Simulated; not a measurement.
System: CuGe4 (slab).

Input

```
crystal:
  lattice:
    - [4.0303587907, 0.0, 0.0]
    - [-2.0151793953, 3.4903930991, 0.0]
    - [0.0, 0.0, 21.5984135941]
  atoms:
    - { symbol: Ge, position: [0.3333333333, 0.6666666667, 0.1851987871] }
    - { symbol: Ge, position: [0.0, 0.0, 0.2232892486] }
    - { symbol: Ge, position: [0.0, 0.0, 0.3443139717] }
    - { symbol: Ge, position: [0.6666666667, 0.3333333333, 0.3795840634] }
    - { symbol: Cu, position: [1.5555555556, 0.5555555556, 0.4953333053] }
basis:
  ecutwfc: 420
kpoints:
  mp_grid: { grid: [9, 9, 1] }
hamiltonian:
  xc: pbe
  pseudopotentials: { kind: paw, paw: { folder: soft_1 } }
  dispersion: d3bj
scf:
  occupations: { method: gaussian, width: 0.1 }
output:
  forces: true
  eigenvalues: true
  write_density: true
  write_potential: true
  elf: true
  volumetric_format: npy
efield:
  axis: 3
  dipole_correction: true
  ramp_width: 0.04
```

Run with:

```sh
dft run input.yaml --threads 1 --pin off --max-ram 3072MiB --backend cpu --events-out ev --progress --plain --runs-dir out
```

A point of a scan over the structure, not its minimum; not relaxed (largest force 1.0 eV/Å); computed without spin polarisation; PAW files of the earlier set (soft_1).

Computed with DFT PBE+D3(BJ), scalar-relativistic, plane waves, PAW.

**What can the converged valence pseudo-density and electron localisation function tell about the bonding?**

Ge–Ge (2.61 Å): ρ is about 0.37 e/Å³ halfway; the ELF peaks at about 0.70 between the atoms.

**Does the calculation give a band gap?**

It is gapless in this calculation (a metal or semimetal).

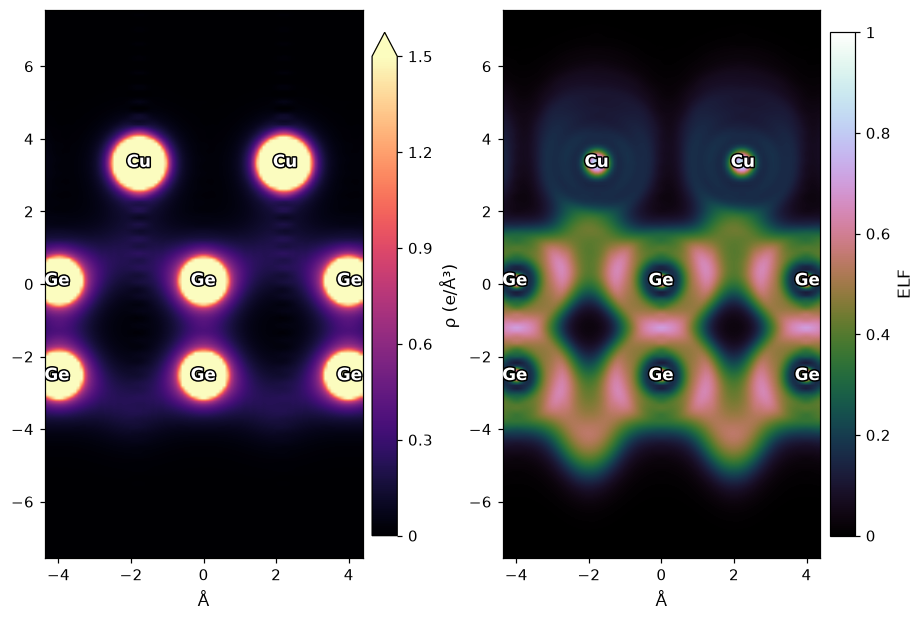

Computed valence pseudo-density and electron localisation function on the (11̄0) plane of the calculation cell, a cut from vacuum to vacuum, in this order. 

Timing: a run of the PBE+D3(BJ) single point behind this (5 atoms in its input) needed 82 s on one thread of Arm Neoverse V1, with a peak memory of 0.68 GiB. The host was shared, so the time is rough. The program was a development build.
